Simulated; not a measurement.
# Geometry relaxation, with input and output: Al₂Ru (part 1 of 3)

The run: geometry relaxation of Al₂Ru (slab, 18 atoms in the cell). Method and program: DFT PBE, scalar-relativistic, plane waves, PAW, no spin polarisation.

The structure derives from a Materials Project entry. It belongs to a series of runs on one base structure; here: (1 1 2) slab, atoms relaxed. Figures and captions count atoms from 1; the log counts them from 0 in places.

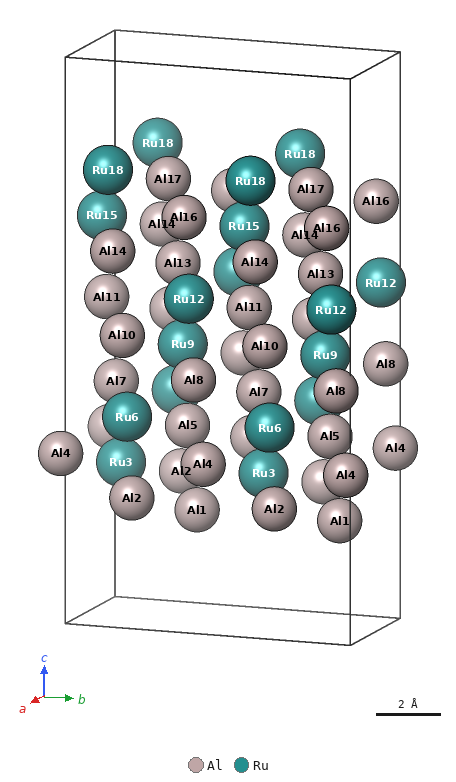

Figure 1. The structure as given in the input (spheres-only view of the 1 × 2 repeat of the cell, with the vacuum cut short, seen slightly off an axis; atoms are numbered from 1 in the order of the input). An atom can appear more than once, as a periodic image.

### Summary

| quantity | value |
| --- | --- |
| outcome | converged |
| electrons treated | 132 |
| free energy | −41728.2136 eV |
| work function, top face | 4.30 eV |
| work function, bottom face | 4.05 eV |
| Fermi energy | 3.807 eV |
| gap on the k-point mesh | none (metallic) |
| final volume | 558.66 Å³ |
| work function (upper face) | 4.30 eV |
| largest force (length of the vector) at the end | 0.018 eV/Å |
| hardware | 2 threads of Intel Xeon (Granite Rapids), 32 GiB of memory available, shared host |
| wall time | 4 min (CPU time 7.8 min) |
| peak memory | 1.4 GiB |

### Remarks

Warnings of the run: the exchange-correlation potential is rough where the density is thin.

### The input
```yaml
crystal:
  lattice:
    - [4.4543674356, 0.0, 0.0]
    - [0.0, 4.7869113598, 0.0]
    - [0.0, 0.0, 26.2003068376]
  atoms:
    - { symbol: Al, position: [0.5, 0.7502776404, 0.2862561895] }
    - { symbol: Al, position: [0.0, 0.4661941527, 0.3135376954] }
    - { symbol: Ru, position: [0.5, 0.2164717931, 0.337519385] }
    - { symbol: Al, position: [0.0, 0.9667494336, 0.3615010746] }
    - { symbol: Al, position: [0.5, 0.6826659459, 0.3887825805] }
    - { symbol: Ru, position: [0.0, 0.4329435863, 0.4127642701] }
    - { symbol: Al, position: [0.5, 0.1832212267, 0.4367459597] }
    - { symbol: Al, position: [0.0, 0.899137739, 0.4640274656] }
    - { symbol: Ru, position: [0.5, 0.6494153794, 0.4880091552] }
    - { symbol: Al, position: [0.0, 0.3996930199, 0.5119908448] }
    - { symbol: Al, position: [0.5, 0.1156095322, 0.5392723507] }
    - { symbol: Ru, position: [0.0, 0.8658871726, 0.5632540403] }
    - { symbol: Al, position: [0.5, 0.616164813, 0.5872357299] }
    - { symbol: Al, position: [0.0, 0.3320813253, 0.6145172358] }
    - { symbol: Ru, position: [0.5, 0.0823589657, 0.6384989254] }
    - { symbol: Al, position: [0.0, 0.8326366062, 0.662480615] }
    - { symbol: Al, position: [0.5, 0.5485531185, 0.6897621209] }
    - { symbol: Ru, position: [0.0, 0.2988307589, 0.7137438105] }
basis:
  ecutwfc: 420
kpoints:
  mp_grid: { grid: [8, 7, 1] }
hamiltonian:
  xc: pbe
scf:
  occupations: { method: gaussian, width: 0.1 }
output:
  forces: true
  eigenvalues: true
  write_density: true
  write_potential: true
  elf: true
  volumetric_format: npy
relax:
  adjacent_minimum: "off"
  f_tol: 0.02
  max_steps: 60
efield:
  axis: 3
  dipole_correction: true
  ramp_width: 0.04
```

Launched with:
```bash
dft run input.yaml --threads 2 --pin off --max-ram 5120MiB --backend cpu --events-out ev --progress --plain --runs-dir out
```

### What the program printed
```
Engine: dft, x86_64-unknown-linux-gnu
Pseudopotentials: kind: paw
Pseudopotential: Al, paw, valence charge 3, recommended cutoff 420 eV (normal), Al.paw
Pseudopotential: Ru, paw, valence charge 16, recommended cutoff 420 eV (normal), Ru.paw
Functional definition: PBE
  parameter kappa = 0.804
  parameter beta = 0.06672455060314922
  exchange = pbe_x(kappa = kappa, mu = beta*pi^2/3)
  correlation = pbe_c(beta = beta)
Crystal: 18 atoms, lattice volume = 558.660 Å³
Basis set: ecut = 420 eV, 10855 PW (Γ), exchange–correlation on 60×64×360 points (8 copies of the dense FFT grid, shifted against one another)
Bands: 84, of which v1, the nominal top of the filled ones, is band 66 counted from 1 (65 counted from 0)
Symmetry: 2 space group operations
Space group: Pm (ITA 6), of the structure as read, at distance tolerance 8.2e-5 Å
k-points: 20 of 56 (time reversal used)
Non-local potential: Al, projectors of the file, l = 0: 2, l = 1: 2, l = 2: 1
Non-local potential: Ru, projectors of the file, l = 0: 3, l = 1: 2, l = 2: 2, l = 3: 1
PAW form: soft (Blöchl's): semilocal exchange-correlation on the pseudo side does not see the compensation charge
PAW one-centre angular grid: Al, 110 points (default); XC on 64 Gauss nodes
PAW one-centre angular grid: Ru, 590 points (default); XC on 64 Gauss nodes
Initial density: superposition of atomic densities (neutral atoms: chi_scale 0, normalization atom), corrected by the library's trained network
Initial wavefunctions: pseudopotential atomic-orbital guess
Functional: x = pbe(κ = 0.804, μ = 0.2195149727645171), c = pbe(β = 0.06672455060314922)
SCF iter   1: F=—  HF=-41727.701788 eV  |F-HF|=—  |Δ(HF+E_count)|=         —  Δρ=4.43e-3  dr2=2.59e-1  ethr=1.77e-3  p=-0.001 e·Å  D=-3.46e-4 V/Å  ΔV_dip=0.01 eV  dr2_dipole=1.20e-1  V_vac-E_F(+/−)=4.24/4.23 eV  ⟨swp⟩=8.8  Hψ=8449  notcnv=0  defer=16
efield: sawtooth ramp at fractional position 0.9800 (placed from the atoms, in the widest stretch of the axis that holds none; the zero of the levels goes with the place), width 0.0400; the density the first Hamiltonian is built on has a dipole p = -0.001 e·Å; the dipole correction subtracts the counter field D = -3.46e-4 V/Å, which shifts the + side's vacuum level by +0.01 eV against the − side's; the planar-averaged density in the ramp window peaks in size at 2.9e-5 e/Å³
preconditioner: auto → LDOS  [metal: Δε(μ)=0.026 eV  Ē_g=5.659 eV  σ=0.100 eV  W_gap=0.15  n_scr=100 (ndim 8)  ℏωp=14.4 eV  f_vac=0.460  D(μ)=5.52/eV (n_scr^D=16)  β→1.0]
SCF iter   2: F=—  HF=-41727.709346 eV  |F-HF|=—  |Δ(HF+E_count)|=   7.56e-3  Δρ=4.22e-3  dr2=2.57e-1  ethr=1.96e-4  p=-0.019 e·Å  D=-6.07e-3 V/Å  ΔV_dip=0.16 eV  dr2_dipole=7.46e-2  V_vac-E_F(+/−)=4.10/3.94 eV  ⟨swp⟩=2.5  Hψ=2938  notcnv=0  defer=187
SCF iter   3: F=—  HF=-41727.692744 eV  |F-HF|=—  |Δ(HF+E_count)|=   1.66e-2  Δρ=2.31e-3  dr2=5.56e-2  ethr=1.95e-4  p=-0.012 e·Å  D=-3.76e-3 V/Å  ΔV_dip=0.10 eV  dr2_dipole=1.02e-4  V_vac-E_F(+/−)=4.13/4.03 eV  ⟨swp⟩=2.0  Hψ=2290  notcnv=0  defer=187
SCF iter   4: F=—  HF=-41727.686295 eV  |F-HF|=—  |Δ(HF+E_count)|=   6.45e-3  Δρ=3.84e-4  dr2=1.03e-3  ethr=4.21e-5  p=-0.011 e·Å  D=-3.57e-3 V/Å  ΔV_dip=0.09 eV  dr2_dipole=7.12e-6  V_vac-E_F(+/−)=4.12/4.02 eV  ⟨swp⟩=2.5  Hψ=2319  notcnv=0  defer=187
SCF iter   5: F=—  HF=-41727.686084 eV  |F-HF|=—  |Δ(HF+E_count)|=   2.11e-4  Δρ=2.12e-4  dr2=4.74e-4  ethr=7.80e-7  p=-0.011 e·Å  D=-3.43e-3 V/Å  ΔV_dip=0.09 eV  dr2_dipole=7.34e-6  V_vac-E_F(+/−)=4.10/4.01 eV  ⟨swp⟩=3.0  Hψ=3072  notcnv=0  defer=68
SCF iter   6: F=—  HF=-41727.686094 eV  |F-HF|=—  |Δ(HF+E_count)|=   9.55e-6  Δρ=1.00e-4  dr2=1.07e-4  ethr=3.59e-7  p=-0.010 e·Å  D=-3.34e-3 V/Å  ΔV_dip=0.09 eV  dr2_dipole=8.94e-6  V_vac-E_F(+/−)=4.09/4.01 eV  ⟨swp⟩=2.0  Hψ=2106  notcnv=0  defer=68
SCF iter   7: F=—  HF=-41727.686102 eV  |F-HF|=—  |Δ(HF+E_count)|=   8.35e-6  Δρ=3.58e-5  dr2=1.16e-5  ethr=8.13e-8  p=-0.010 e·Å  D=-3.26e-3 V/Å  ΔV_dip=0.09 eV  dr2_dipole=1.34e-6  V_vac-E_F(+/−)=4.09/4.00 eV  ⟨swp⟩=2.0  Hψ=2065  notcnv=0  defer=68
SCF iter   8: F=-41727.686107 eV  HF=-41727.686111 eV  |F-HF|=3.20e-6  |Δ(HF+E_count)|=   8.37e-6  Δρ=2.51e-5  dr2=6.80e-6  ethr=7.58e-9  p=-0.010 e·Å  D=-3.17e-3 V/Å  ΔV_dip=0.08 eV  dr2_dipole=3.75e-9  V_vac-E_F(+/−)=4.09/4.00 eV  ⟨swp⟩=26.6  Hψ=17751  notcnv=0
SCF 1 converged in 8 iterations: F = -41727.686107 eV  dr2 = 6.80e-6
  greatest PAW one-centre occupation: 0.999 electrons in one spin orbital (limit 2), on the Ru atom at site 17 (counted from 0), in its partial waves of l = 0
relax step   1: F+E_penalty+E_count = -41727.68610748 eV  Δ(F+E_penalty+E_count) = +0.000e0 eV  max|allowed force component| = 2.033e0 eV/Å  Δτ_max = 0.0000 Å  (8 SCF iters, dr2 threshold 1.00e-5 eV, accepted)
Initial density: handed on by an earlier stage of this run
Initial wavefunctions: those handed on with the density
iter 1 solved again at ethr=4.22e-4 eV; its pass at ethr=3.10e-3 eV (dr2=5.57e-1 eV) is discarded
SCF iter   1: F=—  HF=-41728.194427 eV  |F-HF|=—  |Δ(HF+E_count)|=         —  Δρ=8.78e-3  dr2=5.37e-1  ethr=4.22e-4  p=-0.010 e·Å  D=-3.17e-3 V/Å  ΔV_dip=0.08 eV  dr2_dipole=4.34e-2  V_vac-E_F(+/−)=4.15/4.07 eV  ⟨swp⟩=1.9  Hψ=5667  notcnv=0  defer=208
efield: sawtooth ramp at fractional position 0.9800 (handed on by an earlier solve), width 0.0400; the density the first Hamiltonian is built on has a dipole p = -0.010 e·Å; the dipole correction subtracts the counter field D = -3.17e-3 V/Å, which shifts the + side's vacuum level by +0.08 eV against the − side's; the planar-averaged density in the ramp window peaks in size at 4.3e-7 e/Å³
preconditioner: auto → LDOS  [metal: Δε(μ)=0.018 eV  Ē_g=5.732 eV  σ=0.100 eV  W_gap=0.10  n_scr=100 (ndim 8)  ℏωp=14.4 eV  f_vac=0.466  D(μ)=5.39/eV (n_scr^D=12)  β→1.0]
SCF iter   2: F=—  HF=-41728.164423 eV  |F-HF|=—  |Δ(HF+E_count)|=   3.00e-2  Δρ=4.36e-3  dr2=2.86e-1  ethr=4.07e-4  p=-0.025 e·Å  D=-7.97e-3 V/Å  ΔV_dip=0.21 eV  dr2_dipole=1.03e-2  V_vac-E_F(+/−)=4.16/3.95 eV  ⟨swp⟩=2.6  Hψ=2859  notcnv=0  defer=208
SCF iter   3: F=—  HF=-41728.135622 eV  |F-HF|=—  |Δ(HF+E_count)|=   2.88e-2  Δρ=1.73e-3  dr2=3.32e-2  ethr=2.16e-4  p=-0.023 e·Å  D=-7.38e-3 V/Å  ΔV_dip=0.19 eV  dr2_dipole=4.84e-4  V_vac-E_F(+/−)=4.24/4.05 eV  ⟨swp⟩=2.2  Hψ=2411  notcnv=0  defer=208
SCF iter   4: F=—  HF=-41728.131158 eV  |F-HF|=—  |Δ(HF+E_count)|=   4.46e-3  Δρ=7.91e-4  dr2=6.17e-3  ethr=2.51e-5  p=-0.024 e·Å  D=-7.78e-3 V/Å  ΔV_dip=0.20 eV  dr2_dipole=9.25e-6  V_vac-E_F(+/−)=4.25/4.05 eV  ⟨swp⟩=3.0  Hψ=2961  notcnv=0  defer=208
SCF iter   5: F=—  HF=-41728.130600 eV  |F-HF|=—  |Δ(HF+E_count)|=   5.58e-4  Δρ=2.76e-4  dr2=9.58e-4  ethr=4.67e-6  p=-0.025 e·Å  D=-8.11e-3 V/Å  ΔV_dip=0.21 eV  dr2_dipole=1.25e-7  V_vac-E_F(+/−)=4.26/4.04 eV  ⟨swp⟩=2.0  Hψ=2141  notcnv=0  defer=208
SCF iter   6: F=—  HF=-41728.130554 eV  |F-HF|=—  |Δ(HF+E_count)|=   4.55e-5  Δρ=1.02e-4  dr2=1.07e-4  ethr=7.26e-7  p=-0.026 e·Å  D=-8.30e-3 V/Å  ΔV_dip=0.22 eV  dr2_dipole=5.00e-8  V_vac-E_F(+/−)=4.26/4.04 eV  ⟨swp⟩=2.1  Hψ=2106  notcnv=0  defer=208
SCF iter   7: F=-41728.130552 eV  HF=-41728.130579 eV  |F-HF|=2.68e-5  |Δ(HF+E_count)|=   2.46e-5  Δρ=7.24e-5  dr2=5.21e-5  ethr=7.58e-8  p=-0.026 e·Å  D=-8.45e-3 V/Å  ΔV_dip=0.22 eV  dr2_dipole=3.32e-7  V_vac-E_F(+/−)=4.27/4.04 eV  ⟨swp⟩=24.5  Hψ=19273  notcnv=0
SCF 2 converged in 7 iterations: F = -41728.130552 eV  dr2 = 5.21e-5
relax step   2: F+E_penalty+E_count = -41728.13055221 eV  Δ(F+E_penalty+E_count) = -4.444e-1 eV  max|allowed force component| = 4.176e-1 eV/Å  Δτ_max = 0.1948 Å  (7 SCF iters, dr2 threshold 1.00e-4 eV, accepted)
SCF iter   1: F=—  HF=-41728.224551 eV  |F-HF|=—  |Δ(HF+E_count)|=         —  Δρ=4.21e-3  dr2=1.76e-1  ethr=2.37e-3  p=-0.026 e·Å  D=-8.45e-3 V/Å  ΔV_dip=0.22 eV  dr2_dipole=1.53e-2  V_vac-E_F(+/−)=4.27/4.05 eV  ⟨swp⟩=3.4  Hψ=3433  notcnv=0  defer=182
efield: sawtooth ramp at fractional position 0.9800 (handed on by an earlier solve), width 0.0400; the density the first Hamiltonian is built on has a dipole p = -0.026 e·Å; the dipole correction subtracts the counter field D = -8.45e-3 V/Å, which shifts the + side's vacuum level by +0.22 eV against the − side's; the planar-averaged density in the ramp window peaks in size at 7.5e-7 e/Å³
preconditioner: auto → LDOS  [metal: Δε(μ)=0.027 eV  Ē_g=5.753 eV  σ=0.100 eV  W_gap=0.15  n_scr=100 (ndim 8)  ℏωp=14.4 eV  f_vac=0.468  D(μ)=5.32/eV (n_scr^D=12)  β→1.0]
SCF iter   2: F=—  HF=-41728.213292 eV  |F-HF|=—  |Δ(HF+E_count)|=   1.13e-2  Δρ=2.54e-3  dr2=1.02e-1  ethr=1.33e-4  p=-0.031 e·Å  D=-9.98e-3 V/Å  ΔV_dip=0.26 eV  dr2_dipole=1.24e-3  V_vac-E_F(+/−)=4.28/4.02 eV  ⟨swp⟩=2.0  Hψ=2843  notcnv=0  defer=211
SCF iter   3: F=—  HF=-41728.211353 eV  |F-HF|=—  |Δ(HF+E_count)|=   1.94e-3  Δρ=2.70e-3  dr2=8.88e-2  ethr=7.69e-5  p=-0.027 e·Å  D=-8.89e-3 V/Å  ΔV_dip=0.23 eV  dr2_dipole=1.13e-4  V_vac-E_F(+/−)=4.29/4.06 eV  ⟨swp⟩=2.0  Hψ=2252  notcnv=0  defer=211
SCF iter   4: F=—  HF=-41728.203412 eV  |F-HF|=—  |Δ(HF+E_count)|=   7.94e-3  Δρ=4.74e-4  dr2=4.08e-3  ethr=6.72e-5  p=-0.027 e·Å  D=-8.71e-3 V/Å  ΔV_dip=0.23 eV  dr2_dipole=5.04e-5  V_vac-E_F(+/−)=4.29/4.06 eV  ⟨swp⟩=2.0  Hψ=1758  notcnv=0  defer=211
SCF iter   5: F=—  HF=-41728.202839 eV  |F-HF|=—  |Δ(HF+E_count)|=   5.73e-4  Δρ=1.96e-4  dr2=4.25e-4  ethr=3.09e-6  p=-0.027 e·Å  D=-8.74e-3 V/Å  ΔV_dip=0.23 eV  dr2_dipole=3.37e-7  V_vac-E_F(+/−)=4.30/4.07 eV  ⟨swp⟩=2.0  Hψ=2366  notcnv=0  defer=209
SCF iter   6: F=—  HF=-41728.202832 eV  |F-HF|=—  |Δ(HF+E_count)|=   7.22e-6  Δρ=8.84e-5  dr2=8.94e-5  ethr=3.22e-7  p=-0.027 e·Å  D=-8.81e-3 V/Å  ΔV_dip=0.23 eV  dr2_dipole=1.03e-7  V_vac-E_F(+/−)=4.30/4.07 eV  ⟨swp⟩=2.0  Hψ=2189  notcnv=0  defer=209
SCF iter   7: F=-41728.202835 eV  HF=-41728.202834 eV  |F-HF|=1.21e-6  |Δ(HF+E_count)|=   2.04e-6  Δρ=3.35e-5  dr2=8.76e-6  ethr=8.26e-9  p=-0.027 e·Å  D=-8.83e-3 V/Å  ΔV_dip=0.23 eV  dr2_dipole=4.29e-7  V_vac-E_F(+/−)=4.30/4.07 eV  ⟨swp⟩=23.2  Hψ=19008  notcnv=0
SCF 3 converged in 7 iterations: F = -41728.202835 eV  dr2 = 8.76e-6
relax step   3: F+E_penalty+E_count = -41728.20283538 eV  Δ(F+E_penalty+E_count) = -7.228e-2 eV  max|allowed force component| = 1.409e-1 eV/Å  Δτ_max = 0.0947 Å  (7 SCF iters, dr2 threshold 1.09e-5 eV, accepted)
```
